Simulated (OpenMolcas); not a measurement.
**Multiconfigurational calculation for Mn⁴⁺**

Mn⁴⁺, among 6 point charges of −1.43 e at 1.69 Å, tetragonal octahedron (D4h), axial distortion 1.01, whose field is part of the energies. Computed at this level: state-averaged SS-CASPT2, IPEA shift 0.25, imaginary shift 0.1 hartree, closed shells 3s 3p correlated, active space 3 electrons in the shell 3d, basis ANO-RCC-VDZP, DKH2 scalar Hamiltonian, spin-orbit coupling by RASSI with atomic mean-field integrals (OpenMolcas).

**Results in brief**

```tsv
quantity	value
outcome	converged
energy of the lowest spin-free term	−1164.51675 hartree
energy of the lowest spin-orbit level	−1164.51718 hartree
CASPT2 correlation energy	−0.2287 hartree
largest spread among components of a term	0.0 cm⁻¹
lowest reference weight	0.959
hardware	1 thread of Arm Neoverse V2, 24 GiB of memory available, shared host
wall time	2.6 s
```

**Notes**

Limits: point charges lack covalency, field too small at true ligand charges.

**The input**
```
&GATEWAY
Coord
1

Mn 0.0 0.0 0.0
Basis=ANO-RCC-VDZP
Group=XYZ
NoMove
AngMom=0.0 0.0 0.0
AMFI
XField
3 Angstrom 0
1.690000 0.000000 0.000000 -1.430000
0.000000 1.690000 0.000000 -1.430000
0.000000 0.000000 1.706900 -1.430000
&SEWARD
&RASSCF
FileOrb=start.orb
Symmetry=1
Spin=4
nActEl=3 0 0
Inactive=3 6
Ras2=5 0
CIRoot=10 10 1
SDav=10
CIMx=300
Iter=120 100
PrWF=0.3
OrbListing=Nothing
MaxOrb=0
>>> COPY $Project.JobIph JOB001
&RASSCF
FileOrb=start.orb
Symmetry=1
Spin=2
nActEl=3 0 0
Inactive=3 6
Ras2=5 0
CIRoot=40 40 1
SDav=40
CIMx=300
Iter=120 100
PrWF=0.3
OrbListing=Nothing
MaxOrb=0
>>> COPY $Project.JobIph JOB002
&RASSI
NrOfJobIphs=2 10 40
1 2 3 4 5 6 7 8 9 10
1 2 3 4 5 6 7 8 9 10 11 12 13 14 15 16 17 18 19 20 21 22 23 24 25 26 27
28 29 30 31 32 33 34 35 36 37 38 39 40
IphNames
JOB001
JOB002
EJob
SpinOrbit
DIPRint=1.0
SOCoupling=1000.0
Subsets=2
Property=9
'ANGMOM' 1 'ANGMOM' 2 'ANGMOM' 3 'MLTPL  1' 1 'MLTPL  1' 2 'MLTPL  1' 3
'AMFI' 1 'AMFI' 2 'AMFI' 3
SOProperty=3
'ANGMOM' 1 'ANGMOM' 2 'ANGMOM' 3
>>> COPY JOB001 $Project.JobIph
&CASPT2
Multistate=10 1 2 3 4 5 6 7 8 9 10
NoMult
Frozen=2 3
IPEA=0.25
Imaginary=0.1
MaxIter=60
WThr=0.0 0.3 0.05
PrWF=0.5
NoMix
>>> COPY JOB002 $Project.JobIph
&CASPT2
Multistate=40 1 2 3 4 5 6 7 8 9 10 11 12 13 14 15 16 17 18 19 20 21 22
23 24 25 26 27 28 29 30 31 32 33 34 35 36 37 38 39 40
NoMult
Frozen=2 3
IPEA=0.25
Imaginary=0.1
MaxIter=60
WThr=0.0 0.3 0.05
PrWF=0.5
NoMix
```

The file start.orb holds starting orbitals from an earlier step. A driver script formed the levels outside the program, from RASSI's spin-orbit matrix and the CASPT2 energies (for multi-state variants, the effective Hamiltonian), averaged over the components of each term or state. The log and the time are those of the CASPT2 step.

Launched with:
```bash
OMP_NUM_THREADS=1 MOLCAS_MEM=1689 MOLCAS_PROJECT=a pymolcas a.inp > a.log  # once for each step of the input, in one work folder
```

**Output (extracts)**
```
--- CASPT2 ---
Orbital specifications:
      -----------------------

      Symmetry species                           1   2
                                                ag  au
      Frozen orbitals                            2   3
      Inactive orbitals                          1   3
      Active orbitals                            5   0
      Secondary orbitals                         7  13
      Deleted orbitals                           0   0
      Number of basis functions                 15  19
Type of calculation                        SS-CASPT2
      Fock operator                              state-specific
      IPEA shift                                 0.25
      Real shift                                 0.00
      Imaginary shift                            0.10
      The input orbitals will be transformed to quasi-canonical
Reference energy:       -1164.2880422213
      E2 (Non-variational):      -0.2286541575
      Shift correction:          -0.0000536729
      E2 (Variational):          -0.2287078304
      Total energy:           -1164.5167500517
      Residual norm:              0.0000001487
      Reference weight:           0.96758
      Contributions to the CASPT2 correlation energy
      Active & Virtual Only:         -0.0119613334
      One Inactive Excited:          -0.0999350017
      Two Inactive Excited:          -0.1167578225
Reference energy:       -1164.2697032166
      E2 (Non-variational):      -0.2287751745
      Shift correction:          -0.0000537921
      E2 (Variational):          -0.2288289666
      Total energy:           -1164.4985321832
      Residual norm:              0.0000002061
      Reference weight:           0.96750
      Contributions to the CASPT2 correlation energy
      Active & Virtual Only:         -0.0117876113
      One Inactive Excited:          -0.1000673190
      Two Inactive Excited:          -0.1169202441
::    CASPT2 Root  1     Total energy:  -1164.51675005
::    CASPT2 Root  2     Total energy:  -1164.49853218
::    CASPT2 Root  3     Total energy:  -1164.49853219
::    CASPT2 Root  4     Total energy:  -1164.49712500
::    CASPT2 Root  5     Total energy:  -1164.48375376
::    CASPT2 Root  6     Total energy:  -1164.48375376
::    CASPT2 Root  7     Total energy:  -1164.48603860
::    CASPT2 Root  8     Total energy:  -1164.41899330
::    CASPT2 Root  9     Total energy:  -1164.41788924
::    CASPT2 Root 10     Total energy:  -1164.41788925
--- CASPT2 ---
Orbital specifications:
      -----------------------

      Symmetry species                           1   2
                                                ag  au
      Frozen orbitals                            2   3
      Inactive orbitals                          1   3
      Active orbitals                            5   0
      Secondary orbitals                         7  13
      Deleted orbitals                           0   0
      Number of basis functions                 15  19
Type of calculation                        SS-CASPT2
      Fock operator                              state-specific
      IPEA shift                                 0.25
      Real shift                                 0.00
      Imaginary shift                            0.10
      The input orbitals will be transformed to quasi-canonical
Reference energy:       -1164.1854275201
      E2 (Non-variational):      -0.2385998520
      Shift correction:          -0.0000631142
      E2 (Variational):          -0.2386629662
      Total energy:           -1164.4240904863
      Residual norm:              0.0000000933
      Reference weight:           0.96498
      Contributions to the CASPT2 correlation energy
      Active & Virtual Only:         -0.0142672078
      One Inactive Excited:          -0.1050266890
      Two Inactive Excited:          -0.1193059551
Reference energy:       -1164.1852576343
      E2 (Non-variational):      -0.2382961357
      Shift correction:          -0.0000628442
      E2 (Variational):          -0.2383589799
      Total energy:           -1164.4236166141
      Residual norm:              0.0000000922
      Reference weight:           0.96506
      Contributions to the CASPT2 correlation energy
      Active & Virtual Only:         -0.0142674155
      One Inactive Excited:          -0.1047266428
      Two Inactive Excited:          -0.1193020774
::    CASPT2 Root  1     Total energy:  -1164.42409049
::    CASPT2 Root  2     Total energy:  -1164.42361661
::    CASPT2 Root  3     Total energy:  -1164.42091116
::    CASPT2 Root  4     Total energy:  -1164.42091116
::    CASPT2 Root  5     Total energy:  -1164.42076951
::    CASPT2 Root  6     Total energy:  -1164.41753472
::    CASPT2 Root  7     Total energy:  -1164.41121769
::    CASPT2 Root  8     Total energy:  -1164.41121769
::    CASPT2 Root  9     Total energy:  -1164.41122861
::    CASPT2 Root 10     Total energy:  -1164.39090664
::    CASPT2 Root 11     Total energy:  -1164.39090663
::    CASPT2 Root 12     Total energy:  -1164.39051082
::    CASPT2 Root 13     Total energy:  -1164.39021514
::    CASPT2 Root 14     Total energy:  -1164.38890643
::    CASPT2 Root 15     Total energy:  -1164.38890643
::    CASPT2 Root 16     Total energy:  -1164.38330002
::    CASPT2 Root 17     Total energy:  -1164.38289737
::    CASPT2 Root 18     Total energy:  -1164.37720177
::    CASPT2 Root 19     Total energy:  -1164.37564037
::    CASPT2 Root 20     Total energy:  -1164.37564037
::    CASPT2 Root 21     Total energy:  -1164.36836733
::    CASPT2 Root 22     Total energy:  -1164.36836733
::    CASPT2 Root 23     Total energy:  -1164.36705300
::    CASPT2 Root 24     Total energy:  -1164.36928671
::    CASPT2 Root 25     Total energy:  -1164.36765102
::    CASPT2 Root 26     Total energy:  -1164.36765102
::    CASPT2 Root 27     Total energy:  -1164.35290399
::    CASPT2 Root 28     Total energy:  -1164.35141331
::    CASPT2 Root 29     Total energy:  -1164.30847006
::    CASPT2 Root 30     Total energy:  -1164.30630154
```

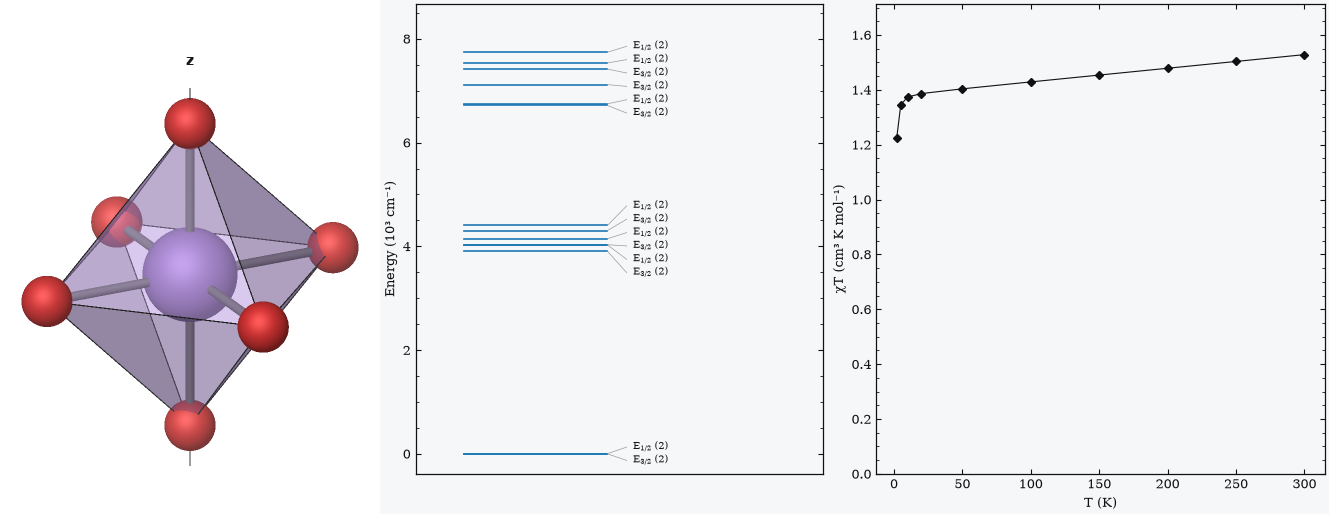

Figure 1. Mn⁴⁺ (3d³) among 6 point charges of −1.43 e at 1.69 Å, arranged as: tetragonal octahedron (D4h), axial distortion 1.01, with its levels and susceptibility. Labels give the representation in O, Td, D4 or D3 as the site allows (double group for half-integer spin) where it could be assigned and, in brackets, the degeneracy; spin-free states, where drawn, share the zero of the spin-orbit levels. Powder susceptibility by Van Vleck's formula. The ground level is E₃/₂, a Kramers doublet, 100 % from states of spin multiplicity 4. Its principal g values are 1.72, 3.42 and 3.42, easy-plane. The next level lies at 3.1 cm⁻¹ (E₁/₂). χT is 1.22 cm³ K mol⁻¹ at 2 K and 1.53 at 300 K, an effective moment of 3.50 μB.
